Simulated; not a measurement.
BSi2NH6F2: molecular dynamics (part 1 of 2)

BSi2NH6F2, SMILES FB(F)N([SiH3])[SiH3], computed with RKS BLYP/def2-SVP.

The geometry comes from this level: PBE0-D4/def2-TZVP. Figures and captions count atoms from 1; the log counts them from 0 in places.

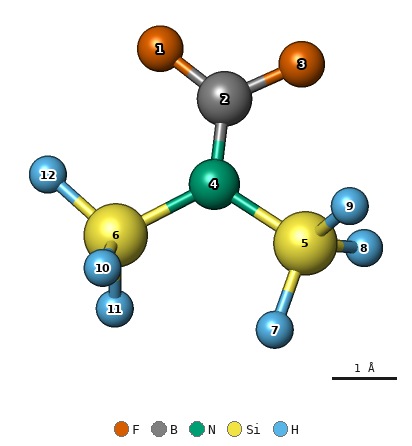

The starting structure (ball-and-stick view, seen at a tilt; atoms are numbered from 1 in the order of the input).

**Input file**
```yaml
crystal:
  periodic: [false, false, false]
  atoms:
    - {symbol: F, position_ang: [1.386323, -2.194425, 0.639447]}
    - {symbol: B, position_ang: [0.356032, -1.394485, 0.878099]}
    - {symbol: F, position_ang: [-0.443035, -1.740152, 1.887470]}
    - {symbol: N, position_ang: [0.087009, -0.232096, 0.126469]}
    - {symbol: Si, position_ang: [-1.320252, 0.731310, 0.552728]}
    - {symbol: Si, position_ang: [1.077951, 0.309067, -1.215526]}
    - {symbol: H, position_ang: [-1.344438, 1.861315, -0.411468]}
    - {symbol: H, position_ang: [-2.564779, -0.062965, 0.419986]}
    - {symbol: H, position_ang: [-1.203086, 1.257655, 1.933601]}
    - {symbol: H, position_ang: [1.576273, 1.679598, -0.935719]}
    - {symbol: H, position_ang: [0.255117, 0.352413, -2.450939]}
    - {symbol: H, position_ang: [2.213984, -0.622337, -1.390148]}
basis:
  gaussian: {orbitals: def2-SVP}
hamiltonian: {xc: {name: BLYP}}
md: {timestep: 2 fs, n_steps: 20, ensemble: nvt_nose_hoover, temperature: 1500, initial_velocities: maxwell_boltzmann, seed: 632}
```

Machine: 4 threads of Arm Neoverse V2, 23 GiB of memory available, shared host.

Launched with:
```bash
dft run in.yaml --threads 4 --pin off --events-out ev --progress --plain --max-ram 11315MiB
```

**Output**
```
Functional definition: BLYP
  name "BLYP"
  cite "Becke, Phys. Rev. A 38, 3098 (1988) doi:10.1103/PhysRevA.38.3098"
  cite "Lee, Yang & Parr, Phys. Rev. B 37, 785 (1988) doi:10.1103/PhysRevB.37.785"
  parameter beta = 0.0042
  parameter a = 0.04918
  parameter b = 0.132
  parameter c = 0.2533
  parameter d = 0.349
  exchange = b88_x(beta = beta)
  correlation = lyp_c(a = a, b = b, c = c, d = d)
1362 factors; their error is unknown
mean field evaluation 1: about -23436.0093 eV, gradient 7.1e1 eV
mean field evaluation 2: about -23410.3849 eV, gradient 1.2e2 eV
mean field evaluation 4: about -23445.3978 eV, gradient 1.2e1 eV
mean field evaluation 8: about -23445.6035 eV, gradient 3.5e-1 eV
mean field evaluation 16: about -23445.5084 eV, gradient 1.1e-4 eV
mean field -23445.50837540 eV, -861.6065408595 hartree, gradient 5.8e-5 eV, S^2 0.000000; 0 other end points of the search recorded, 0 dependent functions left out
the calculation of the forces begins
reference -23445.50876000 eV, -861.6065549934 hartree; 32, 32 occupied and 90, 90 virtual orbitals, 1362 factors
md step     0: t =     0.00 fs  T =  1500.0 K  F+E_penalty+E_count = -23445.50837540 eV  E_kin = 1.938900 eV  conserved = -23443.56947541 eV  (28 SCF iters)
these checks for a lower state are left out or cut short: starts, cluster_reference, orbital_swaps, neighbouring_geometries, increment
1362 factors; their error is unknown
mean field -23445.05159276 eV, -861.5897544072 hartree, gradient 9.3e-6 eV, S^2 0.000000; 0 other end points of the search recorded, 0 dependent functions left out
[... from here on the field's lines of each further geometry are left out, up to the last ...]
md step     1: t =     2.00 fs  T =  1203.8 K  F+E_penalty+E_count = -23445.05159276 eV  E_kin = 1.555977 eV  conserved = -23443.49564678 eV  (30 SCF iters)
md step     2: t =     4.00 fs  T =   790.8 K  F+E_penalty+E_count = -23444.47134746 eV  E_kin = 1.022211 eV  conserved = -23443.44938814 eV  (29 SCF iters)
md step     3: t =     6.00 fs  T =   774.7 K  F+E_penalty+E_count = -23444.47585346 eV  E_kin = 1.001409 eV  conserved = -23443.47523907 eV  (29 SCF iters)
md step     4: t =     8.00 fs  T =   912.5 K  F+E_penalty+E_count = -23444.68735161 eV  E_kin = 1.179478 eV  conserved = -23443.50967381 eV  (29 SCF iters)
md step     5: t =    10.00 fs  T =   796.5 K  F+E_penalty+E_count = -23444.55080265 eV  E_kin = 1.029533 eV  conserved = -23443.52444103 eV  (30 SCF iters)
md step     6: t =    12.00 fs  T =   551.9 K  F+E_penalty+E_count = -23444.12353495 eV  E_kin = 0.713395 eV  conserved = -23443.41471751 eV  (31 SCF iters)
md step     7: t =    14.00 fs  T =   864.1 K  F+E_penalty+E_count = -23444.63430613 eV  E_kin = 1.116960 eV  conserved = -23443.52387287 eV  (31 SCF iters)
md step     8: t =    16.00 fs  T =  1024.3 K  F+E_penalty+E_count = -23444.85745015 eV  E_kin = 1.323949 eV  conserved = -23443.54304078 eV  (29 SCF iters)
md step     9: t =    18.00 fs  T =   728.4 K  F+E_penalty+E_count = -23444.38184105 eV  E_kin = 0.941488 eV  conserved = -23443.45299734 eV  (30 SCF iters)
md step    10: t =    20.00 fs  T =   674.3 K  F+E_penalty+E_count = -23444.32549241 eV  E_kin = 0.871640 eV  conserved = -23443.46935727 eV  (31 SCF iters)
md step    11: t =    22.00 fs  T =   884.2 K  F+E_penalty+E_count = -23444.61394155 eV  E_kin = 1.142899 eV  conserved = -23443.49018297 eV  (31 SCF iters)
md step    12: t =    24.00 fs  T =  1008.2 K  F+E_penalty+E_count = -23444.80844707 eV  E_kin = 1.303201 eV  conserved = -23443.52921825 eV  (31 SCF iters)
md step    13: t =    26.00 fs  T =   729.0 K  F+E_penalty+E_count = -23444.40920050 eV  E_kin = 0.942356 eV  conserved = -23443.49557555 eV  (30 SCF iters)
md step    14: t =    28.00 fs  T =   534.5 K  F+E_penalty+E_count = -23444.07903737 eV  E_kin = 0.690881 eV  conserved = -23443.42069485 eV  (31 SCF iters)
md step    15: t =    30.00 fs  T =   846.3 K  F+E_penalty+E_count = -23444.59898593 eV  E_kin = 1.093864 eV  conserved = -23443.54230866 eV  (30 SCF iters)
md step    16: t =    32.00 fs  T =   818.8 K  F+E_penalty+E_count = -23444.52488607 eV  E_kin = 1.058421 eV  conserved = -23443.50965983 eV  (30 SCF iters)
md step    17: t =    34.00 fs  T =   555.5 K  F+E_penalty+E_count = -23444.11574549 eV  E_kin = 0.718058 eV  conserved = -23443.44618852 eV  (31 SCF iters)
md step    18: t =    36.00 fs  T =   606.3 K  F+E_penalty+E_count = -23444.20427521 eV  E_kin = 0.783759 eV  conserved = -23443.47391078 eV  (30 SCF iters)
md step    19: t =    38.00 fs  T =   803.6 K  F+E_penalty+E_count = -23444.48297895 eV  E_kin = 1.038672 eV  conserved = -23443.50410900 eV  (30 SCF iters)
the calculation of the forces begins
reference -23444.42359863 eV, -861.5666760487 hartree; 32, 32 occupied and 90, 90 virtual orbitals, 1362 factors
1362 factors; their error is unknown
mean field evaluation 192: about -23444.4232 eV, gradient 6.0e-2 eV
mean field -23444.42321163 eV, -861.5666618267 hartree, gradient 9.9e-6 eV, S^2 0.000000; 1 other end points of the search recorded, 0 dependent functions left out
the calculation of the forces begins
reference -23444.42359863 eV, -861.5666760487 hartree; 32, 32 occupied and 90, 90 virtual orbitals, 1362 factors
md step    20: t =    40.00 fs  T =   744.9 K  F+E_penalty+E_count = -23444.42321163 eV  E_kin = 0.962847 eV  conserved = -23443.52761540 eV  (29 SCF iters)
```

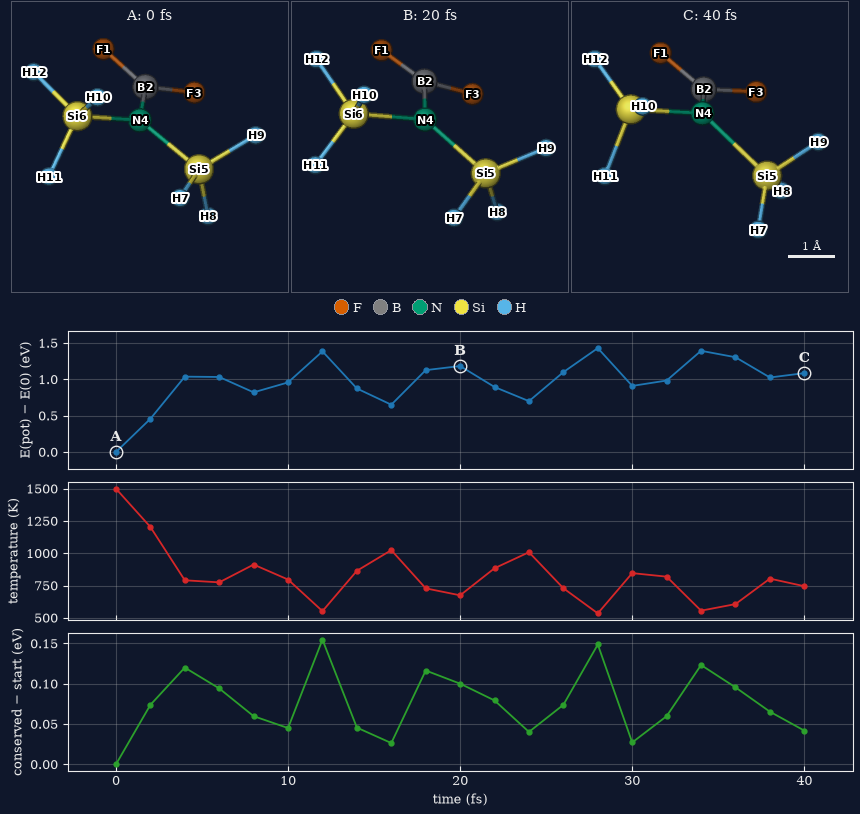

Frames of the molecular dynamics (ball-and-stick, seen at a tilt) above the curves, on which the letters mark them. The trajectory kept here has 21 frames over 40 fs. The temperature starts at 1500 K, ranges from 534 to 1500 K and averages 746 K over the second half. The potential energy ends 1.085 eV above its first value. The conserved quantity stays within 0.15 eV. After an unweighted best fit of the last frame on the first, the root-mean-square displacement is 0.39 Å, and H7 has moved furthest (0.73 Å).

```
Total energy: -23444.42359863 eV, -861.5666760487 hartree
Atom 0 at     1.309567    -2.230186     0.523428 Å, force     0.039520    -0.642539    -0.247227 eV/Å
Atom 1 at     0.318658    -1.387745     0.799568 Å, force     0.482990     2.861200     0.526417 eV/Å
Atom 2 at    -0.445732    -1.640160     1.892301 Å, force     0.054765    -0.483877    -0.420682 eV/Å
Atom 3 at     0.263621    -0.024551     0.194478 Å, force    -2.042478    -1.636817     0.717942 eV/Å
Atom 4 at    -1.540130     0.682258     0.660720 Å, force     3.255206     0.630949     0.228331 eV/Å
Atom 5 at     1.295158     0.240941    -1.267701 Å, force    -3.036409     0.238174    -0.615988 eV/Å
Atom 6 at    -2.242245     1.539023    -0.300967 Å, force     0.011553     0.145987    -0.750910 eV/Å
Atom 7 at    -2.339130    -0.429845     1.049520 Å, force    -0.852038    -1.004293     0.170568 eV/Å
Atom 8 at    -1.240418     1.566826     1.843743 Å, force    -0.162529    -0.117419    -0.057053 eV/Å
Atom 9 at     1.643370     1.710782    -1.344652 Å, force     0.041950    -0.292099    -0.147238 eV/Å
Atom 10 at     0.168820    -0.190106    -2.401682 Å, force     1.674764     0.602908     0.643966 eV/Å
Atom 11 at     2.461221    -0.633081    -1.243064 Å, force     0.532705    -0.302176    -0.048128 eV/Å
Dipole moment:    -0.114826     0.220012    -0.219177 e Å
```

**Trajectory as extended XYZ (Å, eV, eV/Å), 21 frames, from step=0 to step=20**
```
12
Properties=species:S:1:pos:R:3:forces:R:3 step=0 time_fs=0.0 energy=-23445.50838 temperature=1500.0
F     1.3863   -2.1944    0.6394    0.5629  -0.4302  -0.1364
B     0.3560   -1.3945    0.8781    0.0313  -0.0238  -0.0068
F    -0.4430   -1.7402    1.8875   -0.4474  -0.1790   0.5532
N     0.0870   -0.2321    0.1265    0.0561  -0.0981   0.0350
Si   -1.3203    0.7313    0.5527   -0.4938   0.2789   0.1984
Si    1.0780    0.3091   -1.2155    0.3849   0.1394  -0.4594
H    -1.3444    1.8613   -0.4115   -0.0432   0.1947  -0.1309
H    -2.5648   -0.0630    0.4200   -0.2536  -0.1143  -0.0162
H    -1.2031    1.2577    1.9336   -0.0127   0.1192   0.2522
H     1.5763    1.6796   -0.9357    0.1227   0.2477   0.0145
H     0.2551    0.3524   -2.4509   -0.1119   0.0133  -0.2537
H     2.2140   -0.6223   -1.3901    0.2047  -0.1476  -0.0499
12
Properties=species:S:1:pos:R:3:forces:R:3 step=1 time_fs=2.0 energy=-23445.05159 temperature=1203.8
F     1.3796   -2.2094    0.6345    0.1416   0.1868  -0.0289
B     0.3708   -1.3485    0.8768    0.6646  -2.3085   0.6605
F    -0.4380   -1.7346    1.8706   -0.4387   0.0907   0.5837
N     0.1047   -0.2330    0.1269   -0.9617   1.5500  -0.2393
Si   -1.3326    0.7258    0.5667   -1.4200   0.4628  -0.3060
Si    1.0776    0.3026   -1.2229    3.4074   0.6513   1.9785
H    -1.3453    1.8990   -0.4448   -0.0832  -0.6467   0.3936
H    -2.6641   -0.1305    0.4414    1.1025   0.6976   0.0839
H    -1.2773    1.3857    1.9307    0.1017  -0.3399  -0.2007
H     1.6309    1.7768   -0.8782   -0.4551  -1.3416  -0.4793
H     0.3252    0.3073   -2.3785   -1.3468   0.0964  -2.2359
H     2.2457   -0.7430   -1.2712   -0.7123   0.9012  -0.2102
12
Properties=species:S:1:pos:R:3:forces:R:3 step=2 time_fs=4.0 energy=-23444.47135 temperature=790.8
F     1.3732   -2.2239    0.6296   -0.0850   0.6611   0.0607
B     0.3879   -1.3107    0.8779    0.9973  -4.1215   1.2178
F    -0.4339   -1.7288    1.8550   -0.4015   0.3158   0.6238
N     0.1197   -0.2295    0.1267   -1.7221   2.8181  -0.4962
Si   -1.3469    0.7209    0.5803   -1.6322   0.7660  -0.4793
Si    1.0819    0.2970   -1.2276    4.1094   0.6907   2.3727
H    -1.3493    1.9120   -0.4631   -0.1210  -1.0176   0.5823
H    -2.7212   -0.1714    0.4660    1.6030   0.9770   0.1010
H    -1.3477    1.5007    1.9201    0.2256  -0.7597  -0.5025
H     1.6680    1.8225   -0.8390   -0.6746  -1.8503  -0.7412
H     0.3436    0.2658   -2.3918   -1.2856   0.0949  -2.2371
H     2.2501   -0.8293   -1.1604   -1.0133   1.4255  -0.5021
12
Properties=species:S:1:pos:R:3:forces:R:3 step=3 time_fs=6.0 energy=-23444.47585 temperature=774.7
F     1.3666   -2.2372    0.6247   -0.0722   0.8899   0.1141
B     0.4086   -1.2876    0.8834    0.8678  -4.6380   1.1333
F    -0.4306   -1.7225    1.8406   -0.3852   0.4226   0.7473
N     0.1299   -0.2184    0.1251   -2.0891   3.0541  -0.2406
Si   -1.3634    0.7171    0.5932   -1.3309   0.8977  -0.5615
Si    1.0919    0.2924   -1.2291    2.8033   0.5217   0.5710
H    -1.3580    1.8860   -0.4591   -0.1674  -0.9355   0.4404
H    -2.7170   -0.1749    0.4945    1.4964   0.8727   0.0784
H    -1.4094    1.5866    1.8903    0.3355  -0.9761  -0.4756
H     1.6794    1.7975   -0.8281   -0.6488  -1.7206  -0.8309
H     0.3129    0.2280   -2.4906    0.0109   0.1635  -0.2090
H     2.2157   -0.8609   -1.0687   -0.8203   1.4478  -0.7669
12
Properties=species:S:1:pos:R:3:forces:R:3 step=4 time_fs=8.0 energy=-23444.68735 temperature=912.5
F     1.3599   -2.2486    0.6201    0.1481   0.8589   0.1174
B     0.4323   -1.2811    0.8929    0.2856  -3.7334   0.3221
F    -0.4281   -1.7152    1.8277   -0.4103   0.3888   0.9625
N     0.1344   -0.1988    0.1228   -2.0267   2.2008   0.6073
Si   -1.3818    0.7145    0.6053   -0.3669   0.8640  -0.5586
Si    1.1058    0.2885   -1.2297    1.1324   0.1591  -0.8305
H    -1.3731    1.8241   -0.4382   -0.2257  -0.4201  -0.0467
H    -2.6554   -0.1449    0.5261    0.6890   0.2994   0.0280
H    -1.4583    1.6352    1.8422    0.4058  -0.9092  -0.1280
H     1.6659    1.7066   -0.8491   -0.3228  -0.8636  -0.7242
H     0.2826    0.1964   -2.5976    0.8464   0.2402   1.1550
H     2.1499   -0.8371   -1.0064   -0.1551   0.9151  -0.9045
12
Properties=species:S:1:pos:R:3:forces:R:3 step=5 time_fs=10.0 energy=-23444.55080 temperature=796.5
F     1.3535   -2.2583    0.6158    0.5220   0.6009   0.0539
B     0.4572   -1.2880    0.9035   -0.5837  -2.0396  -0.7126
F    -0.4264   -1.7072    1.8168   -0.4525   0.2519   1.2064
N     0.1333   -0.1731    0.1222   -1.6047   0.8637   1.5617
Si   -1.4007    0.7131    0.6167    1.4729   0.9469  -0.4885
Si    1.1212    0.2848   -1.2315   -1.1088  -0.6775  -1.7914
H    -1.3969    1.7462   -0.4192   -0.2940   0.3799  -0.7892
H    -2.5674   -0.1035    0.5587   -1.0140  -0.9232  -0.0332
H    -1.4916    1.6490    1.7893    0.4235  -0.5409   0.4599
H     1.6400    1.5825   -0.8978    0.4966   1.2002  -0.2985
H     0.2846    0.1740   -2.6603    1.1057   0.2616   1.6141
H     2.0781   -0.7782   -0.9787    1.0369  -0.3239  -0.7827
12
Properties=species:S:1:pos:R:3:forces:R:3 step=6 time_fs=12.0 energy=-23444.12353 temperature=551.9
F     1.3481   -2.2668    0.6115    0.9579   0.1981  -0.0674
B     0.4799   -1.3021    0.9116   -1.5305  -0.2958  -1.4262
F    -0.4257   -1.6986    1.8083   -0.4541   0.0799   1.3845
N     0.1278   -0.1450    0.1259   -0.9053  -0.3327   2.0900
Si   -1.4175    0.7130    0.6274    2.8183   0.9840  -0.7508
Si    1.1351    0.2802   -1.2357   -3.0964  -1.5322  -2.1895
H    -1.4319    1.6827   -0.4303   -0.3710   0.8382  -1.1918
H    -2.5182   -0.0973    0.5900   -2.2399  -1.8682  -0.0177
H    -1.5088    1.6420    1.7539    0.3940  -0.0453   1.0239
H     1.6332    1.5043   -0.9580    1.3591   3.3002   0.1401
H     0.3291    0.1616   -2.6613    0.9809   0.2222   1.4871
H     2.0459   -0.7318   -0.9809    2.0870  -1.5483  -0.4823
```

Run time: the run behind this (12 atoms in its input) took 28 s of wall time on 4 threads of Arm Neoverse V2. The machine was shared, and the program was a development build.
